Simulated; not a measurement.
**Moving the knobs of a GW run on GaN (P6_3mc)**

A base run on GaN (P6_3mc), then changed inputs.

Calculated with an electronic-structure code; G0W0 on PBE, plane waves, PAW; PAW set soft_1.

The database entry behind the starting cell has ideal inner coordinates that were not refined, so it need not match the best structure at ambient conditions.

**1. The structure**

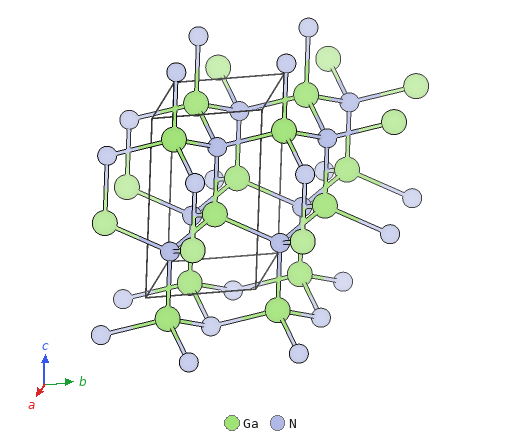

Start, viewed slightly off an axis; gallium green, nitrogen light blue. 2×2×1 cells are drawn. Some periodic images of atoms are drawn too.

Structure file:

```cif
data_structure
_symmetry_space_group_name_H-M 'P 1'
_symmetry_Int_Tables_number 1
_cell_length_a 3.1900
_cell_length_b 3.1900
_cell_length_c 5.1890
_cell_angle_alpha 90.000
_cell_angle_beta 90.000
_cell_angle_gamma 120.000
_cell_volume 45.73
loop_
_atom_site_label
_atom_site_type_symbol
_atom_site_fract_x
_atom_site_fract_y
_atom_site_fract_z
_atom_site_occupancy
Ga1 Ga 0.66667 0.33333 0.00000 1
Ga2 Ga 0.33333 0.66667 0.50000 1
N3 N 0.66667 0.33333 0.37500 1
N4 N 0.33333 0.66667 0.87500 1
```

The cell and positions come from the Crystallography Open Database and are kept as given unless a step says otherwise.

**2. The base run: 6×6×4 mesh, 103 empty bands, screening to 100 eV, PAW set soft_1 files**

Now the one-shot GW correction: screening in the RPA, then the self-energy of the levels asked for. This step takes PAW set soft_1 files.

input.yaml reads:

```yaml
crystal:
  lattice:
    - [3.19, 0.0, 0.0]
    - [-1.595, 2.7626210381, 0.0]
    - [0.0, 0.0, 5.189]
  atoms:
    - { symbol: Ga, position: [0.6666666667, 0.3333333333, 0.0] }
    - { symbol: Ga, position: [0.3333333333, 0.6666666667, 0.5] }
    - { symbol: "N", position: [0.6666666667, 0.3333333333, 0.375] }
    - { symbol: "N", position: [0.3333333333, 0.6666666667, 0.875] }
kpoints:
  mp_grid: { grid: [6, 6, 4] }
hamiltonian:
  xc: pbe
  pseudopotentials: { kind: paw, paw: { folder: soft_1 } }
scf:
  occupations: { method: fixed }
gw:
  n_empty_bands: 103
  ecut_chi: 100
  qp_bands: [v2, c2]
  qp_kpoints: band_edges
  screening: { model: contour_deformation }
```

The run is started by

```console
$ dft run input.yaml --threads 3 --pin off --max-ram 92160MiB --backend cuda --events-out ev --progress --plain --runs-dir out --devices 1 --max-vram 13GiB
```

Numbers of over 12 decimals in the logs are rounded to 6 here.

Output:

```text
GPUs: using 1 of 1 available (devices: 1).
Engine: dft, x86_64-unknown-linux-gnu
Pseudopotentials: kind: paw
Pseudopotential: Ga, paw, valence charge 13, recommended cutoff 420 eV (normal), soft_1/Ga.paw
Pseudopotential: N, paw, valence charge 5, recommended cutoff 420 eV (normal), soft_1/N.paw
Functional definition: PBE
  parameter kappa = 0.804
  parameter beta = 0.066725
  exchange = pbe_x(kappa = kappa, mu = beta*pi^2/3)
  correlation = pbe_c(beta = beta)
device memory: the entry about to start is reckoned to put 0.6 GiB on a device that reports 45.9 GiB free (of which the cap on the GPU budget leaves the run 13.0 GiB)
GPU FFT provider: cuFFT
GPU libraries: cuBLAS 13.8.2, cuFFT 12.4.0, cuSOLVER 12.3.4
Crystal: 4 atoms, lattice volume = 45.729 Å³
Basis set: ecut = 420 eV, 917 PW (Γ)
Bands: 22, of which v1, the nominal top of the filled ones, is band 18 counted from 1 (17 counted from 0)
Symmetry: 12 space group operations
Space group: P63mc (ITA 186), of the structure as read, at distance tolerance 3.6e-5 Å
k-points: 21 of 144 (time reversal used)
Non-local potential: Ga, projectors of the file, l = 0: 2, l = 1: 2, l = 2: 3, l = 3: 1
Non-local potential: N, projectors of the file, l = 0: 2, l = 1: 2, l = 2: 1
PAW form: soft (Blöchl's): semilocal exchange-correlation on the pseudo side does not see the compensation charge
PAW one-centre angular grid: Ga, 590 points (default); XC on 64 Gauss nodes
PAW one-centre angular grid: N, 110 points (default); XC on 64 Gauss nodes
Initial density: superposition of atomic densities (chi_scale 0.1, normalization cell, long waves kept (reshape's long-wave potential 0.00 eV rms))
Initial wavefunctions: pseudopotential atomic-orbital guess
GPU buffer pool allocated for 20736 grid points (all kernels)
GPU transforms: local potential and band sums: pruned to the plane-wave sphere, on 24×24×36
Functional: x = pbe(κ = 0.804, μ = 0.219515), c = pbe(β = 0.066725)
SCF iter   1: F=—  HF=-8337.203660 eV  |F-HF|=—  |Δ(HF+E_count)|=         —  Δρ=1.13e-1  dr2=5.09e0  ethr=3.10e-3  ⟨swp⟩=4.0  Hψ=1676  notcnv=0  defer=6
preconditioner: auto → Resta (q_TF=auto, 2.622 Å⁻¹)  ε∞=4.8  [insulator: Δε(μ)=2.712 eV  Ē_g=16.854 eV  n_scr=22 (ndim 8)  ℏωp=32.9 eV  f_vac=0.000  ε∞_Penn≈4.8]
SCF iter   2: F=—  HF=-8335.919140 eV  |F-HF|=—  |Δ(HF+E_count)|=    1.28e0  Δρ=4.68e-2  dr2=5.39e-1  ethr=3.10e-3  ⟨swp⟩=2.0  Hψ=1077  notcnv=0  defer=17
SCF iter   3: F=—  HF=-8335.833719 eV  |F-HF|=—  |Δ(HF+E_count)|=   8.54e-2  Δρ=1.84e-2  dr2=1.11e-1  ethr=1.50e-3  ⟨swp⟩=2.0  Hψ=674  notcnv=0  defer=40
SCF iter   4: F=—  HF=-8335.820793 eV  |F-HF|=—  |Δ(HF+E_count)|=   1.29e-2  Δρ=3.22e-3  dr2=5.86e-3  ethr=3.10e-4  ⟨swp⟩=3.0  Hψ=881  notcnv=0  defer=40
[...]
E_nonlocal   = -109.339116
  E_hartree    = 1792.821324
  E_xc         = -244.713228
  E_vxc        = -261.990450  (∫ρ·V_xc dr)
  E_paw        = -4249.358194  (= ΣΔE_a)
  E_vpaw       = -872.461541  (= ΣTr[D̂ρ^β])
  E_aug_tail   = 0.001510  (compensation charges beyond the density's cutoff)
  E_ewald      = -3172.508547
  E_smearing   = -0.000000  (= −TS)
  E_closure    = -0.000000  (closes the sum)
  Σ components = -8335.821065   (vs F -8335.821065, Δ=0.00e0)
--- Band table (eV; the first three rows and the last of 21) ---
  k-point 0: bands = [... 14 lower, 8.6362, 9.6161, 9.6804, 9.6804, 11.5708, 13.9224, 18.8640, 19.5628]
  k-point 1: bands = [... 14 lower, 8.7826, 8.7826, 9.5208, 9.5208, 12.7681, 14.0264, 18.4765, 19.2403]
  k-point 2: bands = [... 14 lower, 9.1450, 9.1450, 9.1450, 9.1450, 13.9058, 13.9058, 18.1603, 18.1603]
  k-point 20: bands = [... 14 lower, 5.5091, 5.5091, 8.1880, 8.1880, 16.0948, 16.0948, 16.9773, 16.9773]
--- G₀W₀: contour deformation, 6 samples at zero and on the imaginary axis and 2 off it, 144 q-points, 103 empty bands' worth ---
  eigenvalues of the whole cell's RPA ε∞ on this k-mesh (on a slab, of 1 + 4πα/V) = 5.9989, 6.0419, 6.0419; static W/v taken at q = 0 is 0.165842
  bands read: the sum over 121 bands ends inside a degenerate multiplet in 9 slots, whose members it reads at an even weight; the widest, k=2: bands 121 to 124 (counted from 1) at 1/4 each
  gw.qp_kpoints: band_edges: 15 of 21 stored k-points solved, in 1 pass; an edge of the gap read off the rows below is read off those points alone
    valence top: of the k-points left out ik 12 came nearest to being solved in a further pass, in band 18 (counted from 1, as in the quasiparticle table): it holds the edge there only if its correction is more favourable than any solved in that band by at least 0.924 eV; those differ by 0.332 eV
    conduction bottom: of the k-points left out ik 12 came nearest to being solved in a further pass, in band 19 (counted from 1, as in the quasiparticle table): it holds the edge there only if its correction is more favourable than any solved in that band by at least 2.604 eV; those differ by 0.631 eV
    ik  band        ε_KS         Σx   Σc(E_QP)       V_xc       Z   E_QP_lin       E_QP  E_QP is
     0    17      9.6804   -23.8574     3.2140   -20.2303  0.7720     9.2650     9.2673  root
     0    18      9.6804   -23.8574     3.2140   -20.2303  0.7720     9.2650     9.2673  root
     0    19     11.5708   -11.5392    -3.5399   -15.7696  0.8061    12.2667    12.2612  root
     0    20     13.9224   -10.1834    -4.3110   -15.2907  0.8110    14.7276    14.7187  root
     1    17      9.5208   -23.7219     3.2575   -20.0301  0.7716     9.0839     9.0865  root
     1    18      9.5208   -23.7219     3.2575   -20.0301  0.7716     9.0839     9.0865  root
     1    19     12.7681   -12.2078    -3.5205   -16.4935  0.7969    13.5407    13.5333  root
     1    20     14.0264   -10.1639    -4.3305   -15.3102  0.8080    14.8516    14.8421  root
[...]
20    17      8.1880   -22.2764     3.4881   -18.2403  0.7663     7.6352     7.6400  root
    20    18      8.1880   -22.2764     3.4881   -18.2403  0.7663     7.6352     7.6400  root
    20    19     16.0948    -9.5392    -4.6651   -14.9797  0.8054    16.8802    16.8702  root
    20    20     16.0948    -9.5392    -4.6651   -14.9797  0.8054    16.8802    16.8702  root
[key lines of the parts left out:]
SCF converged after 9 iterations
Free energy (F): -8335.821065 eV
Fermi energy:    9.680356 eV
```

The job ended after 16 s (1 × NVIDIA H100 80GB HBM3 (shared by 6 runs) with 3 threads of AMD EPYC 7R13 (Zen 3), shared host; peak memory 1.1 GiB).

Numbers from this step:

* bands summed: 121
* RPA ε∞ on this mesh (eigenvalues): 5.999, 6.042, 6.042
* plane waves in the screening matrix: 99
* q-points in the mesh: 144
* G0W0 gap on the mesh: 2.994 eV
* k of the valence top: 0, 0, 0
* k of the conduction bottom: 0, 0, 0
* starting gap on the mesh: 1.890 eV
* Z at the valence top: 0.7720
* Z at the conduction bottom: 0.8061
* least direct G0W0 gap on the computed points: 2.994 eV

The gap on the mesh goes from 1.89 eV to 2.99 eV, a correction of +1.10 eV. Between the two edge states, bare exchange in place of the xc potential would open the gap by 7.86 eV, and correlation takes back 6.75 eV.

**3. Variant: potentials**

Other atomic data (norm-conserving) test the pseudisation: the cutoff goes from 420 to 1240 eV, with the same valence electrons.

This step: G0W0 on PBE, plane waves, norm-conserving pseudopotentials.

Changes to input.yaml since step 2:

```diff
@@ -14,3 +14,3 @@
   xc: pbe
-  pseudopotentials: { kind: paw, paw: { folder: soft_1 } }
+  pseudopotentials: { kind: nc }
 scf:
```

Output:

```text
GPUs: using 1 of 1 available (devices: 1).
[...]
GPU FFT provider: cuFFT
GPU libraries: cuBLAS 13.8.2, cuFFT 12.4.0, cuSOLVER 12.3.4
Crystal: 4 atoms, lattice volume = 45.729 Å³
Basis set: ecut = 1240 eV, 4559 PW (Γ)
Bands: 22, of which v1, the nominal top of the filled ones, is band 18 counted from 1 (17 counted from 0)
[... 1 set-up line as in the run before ...]
[...]
k-points: 21 of 144 (time reversal used)
[...]
GPU buffer pool allocated for 96000 grid points (all kernels)
[...]
SCF iter   1: F=—  HF=-4753.806029 eV  |F-HF|=—  |Δ(HF+E_count)|=         —  Δρ=9.26e-2  dr2=4.31e0  ethr=3.10e-3  ⟨swp⟩=4.9  Hψ=1972  notcnv=0  defer=39
[...]
SCF iter   8: F=-4752.682349 eV  HF=-4752.682349 eV  |F-HF|=3.84e-9  |Δ(HF+E_count)|=   7.26e-8  Δρ=3.50e-6  dr2=4.31e-9  ethr=2.78e-10  ⟨swp⟩=5.6  Hψ=1599  notcnv=0
SCF 1 converged in 8 iterations: F = -4752.682349 eV  dr2 = 4.31e-9
[...]
0    17     10.6379   -23.8424     3.2109   -20.2026  0.7722    10.2065    10.2089  root
     0    18     10.6379   -23.8424     3.2109   -20.2026  0.7722    10.2065    10.2089  root
     0    19     12.5471   -11.5121    -3.5427   -15.7586  0.8063    13.2565    13.2510  root
     0    20     14.8892   -10.1723    -4.3080   -15.2949  0.8113    15.7130    15.7039  root
     1    17     10.4784   -23.7060     3.2541   -20.0024  0.7718    10.0262    10.0289  root
     1    18     10.4784   -23.7060     3.2541   -20.0024  0.7718    10.0262    10.0289  root
     1    19     13.7415   -12.1806    -3.5255   -16.4787  0.7971    14.5215    14.5141  root
     1    20     14.9944   -10.1531    -4.3283   -15.3132  0.8083    15.8359    15.8261  root
[...]
20    17      9.1475   -22.2543     3.4833   -18.2158  0.7666     8.5874     8.5922  root
    20    18      9.1475   -22.2543     3.4833   -18.2158  0.7666     8.5874     8.5922  root
    20    19     17.0570    -9.5349    -4.6629   -14.9850  0.8057    17.8542    17.8441  root
    20    20     17.0570    -9.5349    -4.6629   -14.9850  0.8057    17.8542    17.8441  root
[key lines of the parts left out:]
SCF converged after 8 iterations
Free energy (F): -4752.682349 eV
Fermi energy:    10.637853 eV
```

Run time: 26 s. Hardware: 1 × NVIDIA H100 80GB HBM3 (shared by 6 runs) with 3 threads; peak memory 1.3 GiB.

The G0W0 gap on the mesh is 3.042 eV.

Against the base:

```
setting            base          variant
  files  PAW set soft_1  norm-conserving
```

```
                                    quantity  variant   base
                    starting gap on the mesh    1.909  1.890
                        G0W0 gap on the mesh    3.042  2.994
least direct G0W0 gap on the computed points    3.042  2.994
                        Z at the valence top    0.772  0.772
                  Z at the conduction bottom    0.806  0.806
```

**4. Variant: potentials**

This step: G0W0 on PBE, plane waves, PAW.

Changes to input.yaml since step 3:

```diff
@@ -14,3 +14,3 @@
   xc: pbe
-  pseudopotentials: { kind: nc }
+  pseudopotentials: { kind: paw, source: dft }
 scf:
```

Output:

```text
GPUs: using 1 of 1 available (devices: 1).
[...]
GPU FFT provider: cuFFT
GPU libraries: cuBLAS 13.8.2, cuFFT 12.4.0, cuSOLVER 12.3.4
Crystal: 4 atoms, lattice volume = 45.729 Å³
Basis set: ecut = 1020 eV, 3393 PW (Γ)
Bands: 32, of which v1, the nominal top of the filled ones, is band 26 counted from 1 (25 counted from 0)
[... 1 set-up line as in the run before ...]
[...]
k-points: 21 of 144 (time reversal used)
[...]
GPU buffer pool allocated for 102400 grid points (all kernels)
[...]
SCF iter   1: F=—  HF=-17598.881812 eV  |F-HF|=—  |Δ(HF+E_count)|=         —  Δρ=1.01e-1  dr2=4.46e0  ethr=3.10e-3  ⟨swp⟩=4.9  Hψ=2786  notcnv=0  defer=79
[...]
SCF iter   8: F=-17597.781735 eV  HF=-17597.781735 eV  |F-HF|=3.97e-8  |Δ(HF+E_count)|=   2.42e-6  Δρ=1.16e-5  dr2=4.41e-8  ethr=1.92e-10  ⟨swp⟩=10.9  Hψ=3372  notcnv=0
SCF 1 converged in 8 iterations: F = -17597.781735 eV  dr2 = 4.41e-8
[...]
0    25     11.0924   -23.8578     3.2227   -20.2288  0.7724    10.6839    10.6860  root
     0    26     11.0924   -23.8578     3.2227   -20.2288  0.7724    10.6839    10.6860  root
     0    27     12.9978   -11.5072    -3.5452   -15.7419  0.8065    13.6925    13.6873  root
     0    28     15.3443   -10.1625    -4.3086   -15.2719  0.8114    16.1538    16.1451  root
     1    25     10.9330   -23.7228     3.2657   -20.0294  0.7720    10.5027    10.5052  root
     1    26     10.9330   -23.7228     3.2657   -20.0294  0.7720    10.5027    10.5052  root
     1    27     14.1924   -12.1769    -3.5266   -16.4676  0.7973    14.9636    14.9564  root
     1    28     15.4488   -10.1422    -4.3295   -15.2903  0.8084    16.2767    16.2674  root
[...]
20    25      9.6013   -22.2823     3.4909   -18.2472  0.7668     9.0525     9.0571  root
    20    26      9.6013   -22.2823     3.4909   -18.2472  0.7668     9.0525     9.0571  root
    20    27     17.5129    -9.5197    -4.6589   -14.9588  0.8058    18.3028    18.2930  root
    20    28     17.5129    -9.5197    -4.6589   -14.9588  0.8058    18.3028    18.2930  root
[key lines of the parts left out:]
SCF converged after 8 iterations
Free energy (F): -17597.781735 eV
Fermi energy:    11.092380 eV
```

Wall time 39 s (1 × NVIDIA H100 80GB HBM3 (shared by 6 runs) with 3 threads); peak memory 1.3 GiB.

The G0W0 gap on the mesh is 3.001 eV.

Against the base:

```
setting            base   variant
  files  PAW set soft_1  hard PAW
```

```
                                    quantity  variant   base
                    starting gap on the mesh    1.905  1.890
                        G0W0 gap on the mesh    3.001  2.994
least direct G0W0 gap on the computed points    3.001  2.994
                        Z at the valence top    0.772  0.772
                  Z at the conduction bottom    0.806  0.806
```

**5. Variant: frequency model**

A plasmon pole stands in for the full frequency dependence of the screening; this run shows what that costs in accuracy.

This step: G0W0 on PBE, plane waves, PAW; PAW set soft_1.

Changes to input.yaml since step 4:

```diff
@@ -14,3 +14,3 @@
   xc: pbe
-  pseudopotentials: { kind: paw, source: dft }
+  pseudopotentials: { kind: paw, paw: { folder: soft_1 } }
 scf:
@@ -22,2 +22,2 @@
   qp_kpoints: band_edges
-  screening: { model: contour_deformation }
+  screening: { model: godby_needs }
```

Output:

```text
GPUs: using 1 of 1 available (devices: 1).
[...]
GPU FFT provider: cuFFT
GPU libraries: cuBLAS 13.8.2, cuFFT 12.4.0, cuSOLVER 12.3.4
Crystal: 4 atoms, lattice volume = 45.729 Å³
Basis set: ecut = 420 eV, 917 PW (Γ)
Bands: 22, of which v1, the nominal top of the filled ones, is band 18 counted from 1 (17 counted from 0)
[... 1 set-up line as in the run before ...]
[...]
k-points: 21 of 144 (time reversal used)
[...]
GPU buffer pool allocated for 20736 grid points (all kernels)
[...]
SCF iter   1: F=—  HF=-8337.203660 eV  |F-HF|=—  |Δ(HF+E_count)|=         —  Δρ=1.13e-1  dr2=5.09e0  ethr=3.10e-3  ⟨swp⟩=4.0  Hψ=1676  notcnv=0  defer=6
[...]
SCF iter   9: F=-8335.821065 eV  HF=-8335.821065 eV  |F-HF|=3.07e-9  |Δ(HF+E_count)|=   1.97e-7  Δρ=2.62e-6  dr2=3.38e-9  ethr=2.78e-10  ⟨swp⟩=4.1  Hψ=1511  notcnv=0
SCF 1 converged in 9 iterations: F = -8335.821065 eV  dr2 = 3.38e-9
[...]
0    17      9.6804   -23.8574     3.2322   -20.2303  0.7952     9.2847     9.2854  root
     0    18      9.6804   -23.8574     3.2322   -20.2303  0.7952     9.2847     9.2854  root
     0    19     11.5708   -11.5392    -3.5255   -15.7696  0.8239    12.2774    12.2757  root
     0    20     13.9224   -10.1834    -4.2968   -15.2907  0.8311    14.7358    14.7330  root
     1    17      9.5208   -23.7219     3.2732   -20.0301  0.7953     9.1014     9.1022  root
     1    18      9.5208   -23.7219     3.2732   -20.0301  0.7953     9.1014     9.1022  root
     1    19     12.7681   -12.2078    -3.4907   -16.4935  0.8167    13.5653    13.5631  root
     1    20     14.0264   -10.1639    -4.3116   -15.3102  0.8287    14.8640    14.8611  root
[...]
20    17      8.1880   -22.2764     3.4827   -18.2403  0.7945     7.6330     7.6346  root
    20    18      8.1880   -22.2764     3.4827   -18.2403  0.7945     7.6330     7.6346  root
    20    19     16.0948    -9.5392    -4.6402   -14.9797  0.8308    16.8976    16.8952  root
    20    20     16.0948    -9.5392    -4.6402   -14.9797  0.8308    16.8976    16.8952  root
[key lines of the parts left out:]
SCF converged after 9 iterations
Free energy (F): -8335.821065 eV
Fermi energy:    9.680356 eV
```

It took 20 s on 1 × NVIDIA H100 80GB HBM3 (shared by 6 runs) with 3 threads; peak memory 1.2 GiB.

The G0W0 gap on the mesh is 2.990 eV.

Against the base:

```
        setting                 base       variant
frequency model  contour deformation  plasmon pole
```

```
                                    quantity  variant   base
                    starting gap on the mesh    1.890  1.890
                        G0W0 gap on the mesh    2.990  2.994
least direct G0W0 gap on the computed points    2.990  2.994
                        Z at the valence top    0.795  0.772
                  Z at the conduction bottom    0.824  0.806
```

**6. Results**

```json
{
 "base": "2.99 eV, 16 s",
 "potentials": "3.00 eV, 39 s",
 "frequency model": "2.99 eV, 20 s"
}
```

What this shows: Potentials: the gap moves by +0.05 eV (the plane-wave cutoff goes from 420 to 1240 eV). Potentials: the gap moves by +0.01 eV and the time by a factor of 2.4 (the plane-wave cutoff goes from 420 to 1020 eV). Frequency model: the gap moves by −0.004 eV. All runs here use a coarse mesh and modest cutoffs; they test settings and are not final values. The many-body steps are scalar-relativistic: spin-orbit coupling is not in them.

[Paths, hosts, dates, memory and timing lines, banners, echoed tables and standing remarks are left out of the program output.]

[Logs are printed without paths, hosts, clocks, repeated set-up lines and the standing remarks that a program may print on its own settings, such as how far it seeks lower states.]

[Runs of the session that timed out or met a known fault of the program may be left out.]

[Cells called generated may have been cut or substituted from an entry of the Crystallography Open Database or the Materials Project.]

[Hosts, paths, dates, database ids (printed as entryN), source tags and the programs' standing remarks are cut or masked in the printed files.]
